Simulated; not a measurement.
## Molecular dynamics, with input and output: C$_{4}$H$_{10}$Cd

C$_{4}$H$_{10}$Cd, computed with RKS PBE-d3bjatm/def2-SVP.

The geometry comes from this level: PBE0-D4/def2-TZVP. Figures and captions count atoms from 1; the log counts them from 0 in places.

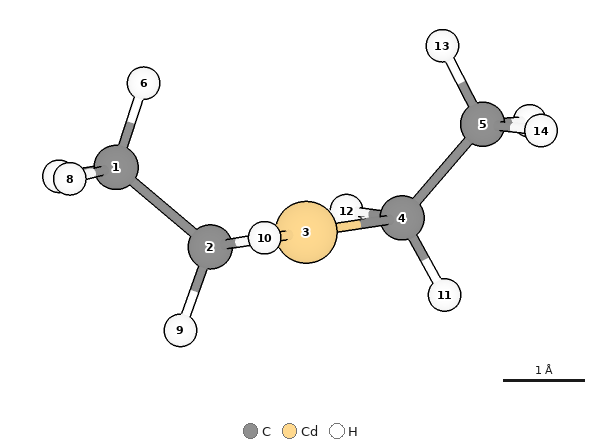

Figure 1. The structure as given in the input (ball-and-stick view, seen at a tilt; atoms are numbered from 1 in the order of the input). Sticks mark near contacts.

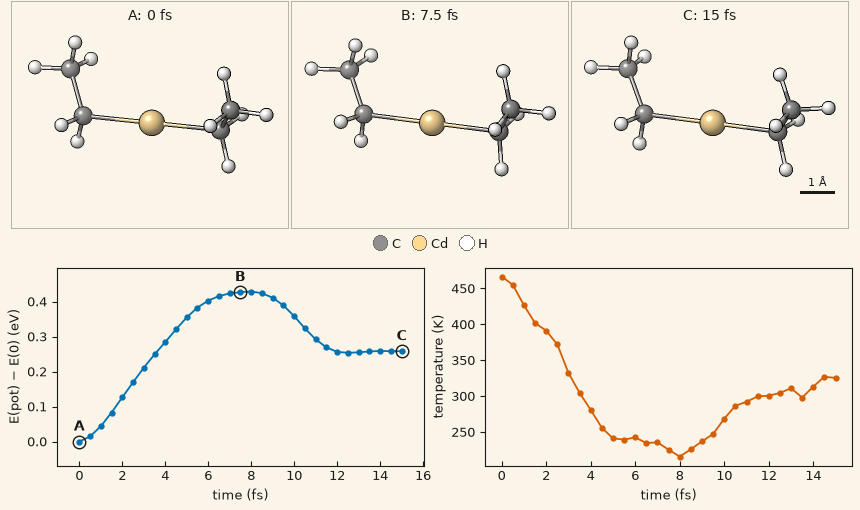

Figure 2. Frames of the molecular dynamics (ball-and-stick, seen at a tilt) above the curves, on which the letters mark them. The trajectory kept here has 31 frames over 15 fs. The temperature starts at 467 K, ranges from 216 to 467 K and averages 280 K over the second half. The potential energy ends 0.258 eV above its first value. After an unweighted best fit of the last frame on the first, the root-mean-square displacement is 0.13 Å, and H14 has moved furthest (0.23 Å).

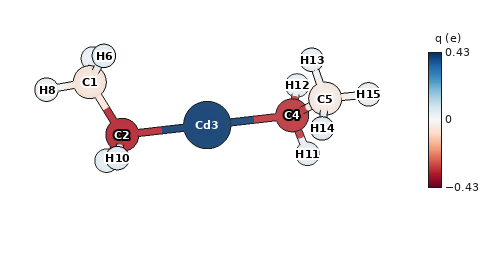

Figure 3. Mulliken charges, as the colour of each atom (ball-and-stick view, seen at a tilt; atoms are numbered from 1 in the order of the input). By element: C −0.33 to −0.03, Cd +0.41 and H +0.02 to +0.04 e.

The input and output of the run follow.

Input
```yaml
crystal:
  periodic: [false, false, false]
  atoms:
    - {symbol: C, position_ang: [-0.919491, 1.628532, 2.290941]}
    - {symbol: C, position_ang: [0.415839, 0.985195, 1.930599]}
    - {symbol: Cd, position_ang: [0.359785, -0.350198, 0.268878]}
    - {symbol: C, position_ang: [0.305728, -1.687382, -1.391467]}
    - {symbol: C, position_ang: [0.273693, -1.018315, -2.761922]}
    - {symbol: H, position_ang: [-1.325890, 2.220363, 1.465999]}
    - {symbol: H, position_ang: [-1.677160, 0.883779, 2.550269]}
    - {symbol: H, position_ang: [-0.829538, 2.302645, 3.151054]}
    - {symbol: H, position_ang: [0.810617, 0.425843, 2.784830]}
    - {symbol: H, position_ang: [1.160252, 1.755726, 1.706002]}
    - {symbol: H, position_ang: [1.178141, -2.343595, -1.309582]}
    - {symbol: H, position_ang: [-0.568994, -2.332999, -1.263541]}
    - {symbol: H, position_ang: [-0.604239, -0.378118, -2.885760]}
    - {symbol: H, position_ang: [1.151677, -0.388876, -2.931979]}
    - {symbol: H, position_ang: [0.247779, -1.753398, -3.575121]}
basis:
  gaussian: {orbitals: def2-SVP}
hamiltonian: {xc: {name: PBE}, dispersion: d3bjatm}
md: {timestep: 0.5 fs, n_steps: 30, ensemble: nvt_langevin, temperature: 500, initial_velocities: maxwell_boltzmann, friction: 0.01, seed: 179}
```

Launched with:
```bash
dft run in.yaml --threads 2 --pin off --events-out ev --progress --plain --max-ram 32768MiB --backend cpu
```

The program's output
```
Functional definition: PBE
  name "PBE"
  cite "Perdew, Burke & Ernzerhof, Phys. Rev. Lett. 77, 3865 (1996) doi:10.1103/PhysRevLett.77.3865"
  parent pbe
  parameter kappa = 0.804
  parameter beta = 0.06672455060314922
  exchange = pbe_x(kappa = kappa, mu = beta*pi^2/3)
  correlation = pbe_c(beta = beta)
1520 factors; their error is unknown
mean field evaluation 1: about -8842.6982 eV, gradient 9.2e1 eV
mean field evaluation 2: about -8760.2230 eV, gradient 1.8e2 eV
mean field evaluation 4: about -8865.2323 eV, gradient 5.8e0 eV
mean field evaluation 8: about -8865.3151 eV, gradient 1.5e-1 eV
mean field evaluation 16: about -8865.2631 eV, gradient 2.2e-3 eV
mean field -8865.26310648 eV, -325.7924100719 hartree, gradient 4.6e-5 eV, S^2 0.000000; 0 other end points of the search recorded, 0 dependent functions left out
the calculation of the forces begins
reference -8865.26315318 eV, -325.7924117882 hartree; 27, 27 occupied and 110, 110 virtual orbitals, 1520 factors
md step     0: t =     0.00 fs  T =   466.7 K  F+E_penalty+E_count = -8865.55243629 eV  E_kin = 0.904820 eV  (29 SCF iters)
these checks for a lower state are left out or cut short: starts, cluster_reference, orbital_swaps, neighbouring_geometries, increment
1520 factors; their error is unknown
mean field -8865.24828189 eV, -325.7918652784 hartree, gradient 2.1e-5 eV, S^2 0.000000; 0 other end points of the search recorded, 0 dependent functions left out
the calculation of the forces begins
reference -8865.24832863 eV, -325.7918669960 hartree; 27, 27 occupied and 110, 110 virtual orbitals, 1520 factors
md step     1: t =     0.50 fs  T =   455.1 K  F+E_penalty+E_count = -8865.53771162 eV  E_kin = 0.882482 eV  (30 SCF iters)
[... from here on the SCF iterations and repeated set-up lines of each step are left out, up to the last step ...]
md step     2: t =     1.00 fs  T =   426.9 K  F+E_penalty+E_count = -8865.50877822 eV  E_kin = 0.827649 eV  (31 SCF iters)
md step     3: t =     1.50 fs  T =   401.8 K  F+E_penalty+E_count = -8865.46942042 eV  E_kin = 0.779090 eV  (32 SCF iters)
md step     4: t =     2.00 fs  T =   391.3 K  F+E_penalty+E_count = -8865.42594854 eV  E_kin = 0.758710 eV  (32 SCF iters)
md step     5: t =     2.50 fs  T =   372.2 K  F+E_penalty+E_count = -8865.38324647 eV  E_kin = 0.721575 eV  (32 SCF iters)
md step     6: t =     3.00 fs  T =   332.6 K  F+E_penalty+E_count = -8865.34152119 eV  E_kin = 0.644866 eV  (32 SCF iters)
md step     7: t =     3.50 fs  T =   304.6 K  F+E_penalty+E_count = -8865.30342134 eV  E_kin = 0.590682 eV  (32 SCF iters)
md step     8: t =     4.00 fs  T =   281.0 K  F+E_penalty+E_count = -8865.26801943 eV  E_kin = 0.544782 eV  (31 SCF iters)
md step     9: t =     4.50 fs  T =   256.1 K  F+E_penalty+E_count = -8865.23181119 eV  E_kin = 0.496464 eV  (31 SCF iters)
md step    10: t =     5.00 fs  T =   241.2 K  F+E_penalty+E_count = -8865.19760084 eV  E_kin = 0.467622 eV  (32 SCF iters)
md step    11: t =     5.50 fs  T =   239.5 K  F+E_penalty+E_count = -8865.16940812 eV  E_kin = 0.464371 eV  (31 SCF iters)
md step    12: t =     6.00 fs  T =   242.4 K  F+E_penalty+E_count = -8865.14977309 eV  E_kin = 0.470050 eV  (31 SCF iters)
md step    13: t =     6.50 fs  T =   234.8 K  F+E_penalty+E_count = -8865.13662971 eV  E_kin = 0.455228 eV  (31 SCF iters)
md step    14: t =     7.00 fs  T =   235.6 K  F+E_penalty+E_count = -8865.12927989 eV  E_kin = 0.456839 eV  (31 SCF iters)
md step    15: t =     7.50 fs  T =   225.4 K  F+E_penalty+E_count = -8865.12548335 eV  E_kin = 0.436979 eV  (31 SCF iters)
md step    16: t =     8.00 fs  T =   215.8 K  F+E_penalty+E_count = -8865.12370267 eV  E_kin = 0.418444 eV  (31 SCF iters)
md step    17: t =     8.50 fs  T =   226.0 K  F+E_penalty+E_count = -8865.12843739 eV  E_kin = 0.438286 eV  (31 SCF iters)
md step    18: t =     9.00 fs  T =   236.9 K  F+E_penalty+E_count = -8865.14152030 eV  E_kin = 0.459407 eV  (30 SCF iters)
md step    19: t =     9.50 fs  T =   247.3 K  F+E_penalty+E_count = -8865.16345065 eV  E_kin = 0.479475 eV  (32 SCF iters)
md step    20: t =    10.00 fs  T =   268.7 K  F+E_penalty+E_count = -8865.19406641 eV  E_kin = 0.520897 eV  (32 SCF iters)
md step    21: t =    10.50 fs  T =   286.6 K  F+E_penalty+E_count = -8865.22915724 eV  E_kin = 0.555604 eV  (32 SCF iters)
md step    22: t =    11.00 fs  T =   292.2 K  F+E_penalty+E_count = -8865.26033278 eV  E_kin = 0.566462 eV  (32 SCF iters)
md step    23: t =    11.50 fs  T =   299.7 K  F+E_penalty+E_count = -8865.28331409 eV  E_kin = 0.581132 eV  (32 SCF iters)
md step    24: t =    12.00 fs  T =   300.6 K  F+E_penalty+E_count = -8865.29617011 eV  E_kin = 0.582859 eV  (31 SCF iters)
md step    25: t =    12.50 fs  T =   304.5 K  F+E_penalty+E_count = -8865.29885418 eV  E_kin = 0.590356 eV  (32 SCF iters)
md step    26: t =    13.00 fs  T =   311.0 K  F+E_penalty+E_count = -8865.29745748 eV  E_kin = 0.602972 eV  (32 SCF iters)
md step    27: t =    13.50 fs  T =   298.0 K  F+E_penalty+E_count = -8865.29506978 eV  E_kin = 0.577823 eV  (32 SCF iters)
md step    28: t =    14.00 fs  T =   313.3 K  F+E_penalty+E_count = -8865.29337433 eV  E_kin = 0.607530 eV  (32 SCF iters)
md step    29: t =    14.50 fs  T =   327.1 K  F+E_penalty+E_count = -8865.29429836 eV  E_kin = 0.634119 eV  (32 SCF iters)
these checks for a lower state are left out or cut short: starts, cluster_reference, orbital_swaps, neighbouring_geometries, increment
1520 factors; their error is unknown
mean field -8865.00909485 eV, -325.7830753168 hartree, gradient 1.7e-5 eV, S^2 0.000000; 0 other end points of the search recorded, 0 dependent functions left out
the calculation of the forces begins
reference -8865.00914148 eV, -325.7830770305 hartree; 27, 27 occupied and 110, 110 virtual orbitals, 1520 factors
1520 factors; their error is unknown
mean field evaluation 256: about -8864.9943 eV, gradient 4.9e0 eV
mean field -8865.00909485 eV, -325.7830753168 hartree, gradient 2.3e-5 eV, S^2 0.000000; 1 other end points of the search recorded, 0 dependent functions left out
the calculation of the forces begins
reference -8865.00914148 eV, -325.7830770305 hartree; 27, 27 occupied and 110, 110 virtual orbitals, 1520 factors
md step    30: t =    15.00 fs  T =   325.4 K  F+E_penalty+E_count = -8865.29435133 eV  E_kin = 0.630898 eV  (30 SCF iters)
Total energy: -8865.29439796 eV, -325.7935600127 hartree
Atom 0 at    -0.811558     1.784100     2.312712 Å, force    -0.541771     0.476438     0.645358 eV/Å
Atom 1 at     0.436071     1.039250     1.865880 Å, force     1.564784     0.429883     0.501487 eV/Å
Atom 2 at     0.347598    -0.368846     0.275897 Å, force     0.077086     0.922118     0.342103 eV/Å
Atom 3 at     0.323647    -1.660528    -1.332543 Å, force     1.380639    -1.000434    -0.935482 eV/Å
Atom 4 at     0.218963    -1.075432    -2.786353 Å, force    -0.110483    -0.296141     1.143313 eV/Å
Atom 5 at    -1.178109     2.415413     1.474296 Å, force    -0.320709    -0.168604     0.071602 eV/Å
Atom 6 at    -1.649472     1.156879     2.724056 Å, force     0.286571    -0.023263    -0.577384 eV/Å
Atom 7 at    -0.662763     2.517881     3.157675 Å, force     0.376881    -0.254097    -0.303886 eV/Å
Atom 8 at     0.928876     0.432815     2.688802 Å, force    -0.404589     0.476994    -0.208114 eV/Å
Atom 9 at     1.247930     1.825955     1.590886 Å, force    -0.882375    -0.980681     0.177541 eV/Å
Atom 10 at     1.204525    -2.387819    -1.207783 Å, force    -0.522451     0.796357    -0.335039 eV/Å
Atom 11 at    -0.500087    -2.329610    -1.061609 Å, force    -0.751073    -0.244145    -0.338879 eV/Å
Atom 12 at    -0.575792    -0.326692    -2.817351 Å, force    -0.487947     0.442887    -0.038983 eV/Å
Atom 13 at     1.121469    -0.541895    -3.149808 Å, force     0.138494    -0.280838     0.145763 eV/Å
Atom 14 at    -0.091612    -1.841476    -3.512492 Å, force     0.196943    -0.296473    -0.289401 eV/Å
Dipole moment:    -0.008167    -0.067553    -0.012561 e Å
```

Trajectory as extended XYZ (Å, eV, eV/Å), 7 of the 31 frames kept, from step=0 to step=30
```
15
Properties=species:S:1:pos:R:3:forces:R:3 step=0 time_fs=0.0 energy=-8865.55244 temperature=466.7
C    -0.9195    1.6285    2.2909    0.2974  -0.1644  -0.1065
C     0.4158    0.9852    1.9306   -0.3332  -0.0821  -0.2134
Cd    0.3598   -0.3502    0.2689    0.0156  -0.0158   0.0122
C     0.3057   -1.6874   -1.3915   -0.0009   0.4030  -0.0333
C     0.2737   -1.0183   -2.7619    0.0079  -0.1289   0.3317
H    -1.3259    2.2204    1.4660   -0.2283   0.3123  -0.3999
H    -1.6772    0.8838    2.5503   -0.4043  -0.3555   0.1417
H    -0.8295    2.3026    3.1511    0.0283   0.3401   0.4290
H     0.8106    0.4258    2.7848    0.2279  -0.3005   0.4159
H     1.1603    1.7557    1.7060    0.4027   0.3699  -0.1254
H     1.1781   -2.3436   -1.3096    0.4400  -0.3404   0.0771
H    -0.5690   -2.3330   -1.2635   -0.4389  -0.3346   0.0989
H    -0.6042   -0.3781   -2.8858   -0.4395   0.3282  -0.0933
H     1.1517   -0.3889   -2.9320    0.4380   0.3233  -0.1168
H     0.2478   -1.7534   -3.5751   -0.0128  -0.3547  -0.4179
15
Properties=species:S:1:pos:R:3:forces:R:3 step=5 time_fs=2.5 energy=-8865.38325 temperature=372.2
C    -0.8889    1.6490    2.3030   -1.0443   0.3507  -1.2930
C     0.4060    1.0013    1.9119    1.7071   0.0238   0.4258
Cd    0.3581   -0.3543    0.2698   -0.0131   0.3040  -0.0013
C     0.3146   -1.6934   -1.3756   -0.0117   1.1128  -0.4178
C     0.2538   -1.0175   -2.7720    0.8909  -0.8675   1.1093
H    -1.2944    2.2329    1.4273    0.1789   0.0055   0.4192
H    -1.7145    0.9334    2.4965    0.1036  -0.0440   0.4522
H    -0.7591    2.3654    3.1215   -0.2009   0.1918   0.5460
H     0.8222    0.3781    2.7723   -0.1351   0.5917  -0.5343
H     1.1733    1.8376    1.6906   -0.6030  -1.0616   0.2384
H     1.2251   -2.2922   -1.2338    0.0711  -0.4853  -0.1900
H    -0.5924   -2.2736   -1.2144   -0.3482  -0.7430   0.1070
H    -0.6109   -0.3867   -2.9041   -0.7058   0.7468  -0.0537
H     1.1799   -0.4673   -2.9656    0.2415   0.5447  -0.1179
H     0.2151   -1.7715   -3.5520   -0.1311  -0.6704  -0.6900
15
Properties=species:S:1:pos:R:3:forces:R:3 step=10 time_fs=5.0 energy=-8865.19760 temperature=241.2
C    -0.8631    1.6668    2.3103   -1.7467   0.8414  -0.9964
C     0.4019    1.0146    1.8987    2.0854  -0.2367   0.3279
Cd    0.3569   -0.3576    0.2704   -0.0489   0.5827   0.0565
C     0.3190   -1.6916   -1.3609   -0.1085   0.4719  -0.3354
C     0.2378   -1.0232   -2.7763    1.1198  -0.8339   0.2607
H    -1.2437    2.2353    1.4136    0.0638   0.1531   0.4696
H    -1.7345    0.9664    2.4762    0.6051   0.3491   0.5969
H    -0.6909    2.4350    3.1100   -0.4857  -0.4665   0.0555
H     0.8112    0.3691    2.7396    0.0463   0.6127  -0.3882
H     1.1599    1.8631    1.6747   -0.5334  -1.2325   0.2602
H     1.2680   -2.2764   -1.1653   -0.8217  -0.0898  -0.5450
H    -0.6223   -2.2570   -1.1574    0.4904  -0.4073  -0.1189
H    -0.6466   -0.3582   -2.9220    0.3990   0.0304   0.1413
H     1.2271   -0.5179   -3.0134   -0.9093   0.1053   0.1453
H     0.1722   -1.8210   -3.5588   -0.1554   0.1201   0.0698
15
Properties=species:S:1:pos:R:3:forces:R:3 step=15 time_fs=7.5 energy=-8865.12548 temperature=225.4
C    -0.8411    1.6873    2.3112   -1.4409   0.9932  -0.3135
C     0.4080    1.0244    1.8876    0.6306  -1.0775  -0.0600
Cd    0.3554   -0.3606    0.2719   -0.0485   0.7687   0.1141
C     0.3247   -1.6883   -1.3474   -0.8347   0.4904  -0.5184
C     0.2289   -1.0295   -2.7799    0.3429  -1.1877  -0.0922
H    -1.1815    2.2443    1.4236   -0.3877   0.5273  -0.1056
H    -1.7188    1.0167    2.5079    0.4509   0.2178   0.5304
H    -0.6497    2.4805    3.0954   -0.4764  -0.6676  -0.0556
H     0.8051    0.3942    2.6884    0.5169  -0.1328   0.5779
H     1.1235    1.8192    1.6718    0.7642   0.1591  -0.1880
H     1.2582   -2.2639   -1.1417   -0.4138  -0.3246  -0.5493
H    -0.6226   -2.2582   -1.1019    0.8095  -0.1667  -0.3572
H    -0.6588   -0.3239   -2.9239    0.9846  -0.4812   0.2331
H     1.2230   -0.5658   -3.0562   -0.7893   0.1955   0.2040
H     0.1188   -1.8591   -3.5649   -0.1083   0.6861   0.5805
15
Properties=species:S:1:pos:R:3:forces:R:3 step=20 time_fs=10.0 energy=-8865.19407 temperature=268.7
C    -0.8247    1.7149    2.3113   -0.6852   0.9764  -0.3169
C     0.4146    1.0305    1.8765   -0.0074  -1.3504  -0.0080
Cd    0.3521   -0.3646    0.2729   -0.0174   0.9059   0.2081
C     0.3265   -1.6813   -1.3356   -1.4074   0.9174  -0.9776
C     0.2251   -1.0415   -2.7858   -0.2679  -1.1515   0.8642
H    -1.1434    2.2771    1.4314   -0.6447   0.5870  -0.3446
H    -1.6783    1.0794    2.5697   -0.2215  -0.3097   0.3905
H    -0.6402    2.4936    3.0867   -0.1574  -0.2577   0.2379
H     0.8260    0.4148    2.6674    0.5592  -0.3908   0.8697
H     1.1312    1.7952    1.6603    1.2247   0.7574  -0.4298
H     1.2065   -2.2732   -1.1474    0.8201  -0.8714  -0.3283
H    -0.5825   -2.2751   -1.0624    0.2893  -0.1684  -0.4465
H    -0.6339   -0.3261   -2.8975    0.5285  -0.1568   0.1311
H     1.1832   -0.5875   -3.0831    0.0687   0.4424   0.0475
H     0.0593   -1.8450   -3.5452   -0.0816   0.0701   0.1027
15
Properties=species:S:1:pos:R:3:forces:R:3 step=25 time_fs=12.5 energy=-8865.29885 temperature=304.5
C    -0.8149    1.7453    2.3148   -0.4100   1.2040  -1.0013
C     0.4232    1.0356    1.8676    1.3087  -0.3267   0.3804
Cd    0.3498   -0.3672    0.2740    0.0349   0.9694   0.3076
C     0.3217   -1.6698   -1.3288    0.4450   0.2250  -1.1348
C     0.2202   -1.0566   -2.7906   -0.1685  -0.9011   2.0157
H    -1.1526    2.3528    1.4345   -0.3600  -0.1196   0.3625
H    -1.6488    1.1325    2.6431   -0.5421  -0.6223   0.1125
H    -0.6542    2.4951    3.1047    0.2460   0.1515   0.4234
H     0.8781    0.4181    2.6795    0.0056   0.2176   0.1188
H     1.1945    1.8220    1.6225   -0.1719  -0.5153  -0.0265
H     1.1992   -2.3302   -1.1698    0.1223  -0.0351  -0.3916
H    -0.5298   -2.2936   -1.0492   -0.6628  -0.4613  -0.3334
H    -0.5945   -0.3390   -2.8573   -0.4472   0.5811  -0.0065
H     1.1382   -0.5812   -3.1117    0.7349   0.4473  -0.1099
H    -0.0120   -1.8286   -3.5097   -0.1348  -0.8146  -0.7170
15
Properties=species:S:1:pos:R:3:forces:R:3 step=30 time_fs=15.0 energy=-8865.29435 temperature=325.4
C    -0.8116    1.7841    2.3127   -0.5418   0.4764   0.6454
C     0.4361    1.0393    1.8659    1.5648   0.4299   0.5015
Cd    0.3476   -0.3688    0.2759    0.0771   0.9221   0.3421
C     0.3236   -1.6605   -1.3325    1.3806  -1.0004  -0.9355
C     0.2190   -1.0754   -2.7864   -0.1105  -0.2961   1.1433
H    -1.1781    2.4154    1.4743   -0.3207  -0.1686   0.0716
H    -1.6495    1.1569    2.7241    0.2866  -0.0233  -0.5774
H    -0.6628    2.5179    3.1577    0.3769  -0.2541  -0.3039
H     0.9289    0.4328    2.6888   -0.4046   0.4770  -0.2081
H     1.2479    1.8260    1.5909   -0.8824  -0.9807   0.1775
H     1.2045   -2.3878   -1.2078   -0.5225   0.7964  -0.3350
H    -0.5001   -2.3296   -1.0616   -0.7511  -0.2441  -0.3389
H    -0.5758   -0.3267   -2.8174   -0.4879   0.4429  -0.0390
H     1.1215   -0.5419   -3.1498    0.1385  -0.2808   0.1458
H    -0.0916   -1.8415   -3.5125    0.1969  -0.2965  -0.2894
```

Key numbers

| quantity | value |
| --- | --- |
| outcome | finished |
| mean temperature over the second half | 280 K |
| trajectory | 30 steps, 15 fs |
| ensemble | nvt_langevin |
| temperature in the input | 500 K |
| time step | 0.5 fs |
| potential energy (last step) | −8865.2944 eV |
| mean-field energy (last step) | −8865.0091 eV |
| dispersion energy (last step) | −0.2853 eV |
| SCF solution under orbital rotations (last step) | stable |
| largest force (length of the vector) (last step) | 1.945 eV/Å |
| dipole moment (last step) | 0.33 D |
| hardware | 2 CPU threads, shared host |
| wall time | 91 s (CPU time 2.7 min) |
| peak memory | 0.21 GiB |

So short a trajectory is not equilibrated. The logged temperature at the start can lie below the typed one, since it is counted over all degrees of freedom. The temperature stays far from the 500 K of the thermostat over the second half: the run isn't equilibrated.
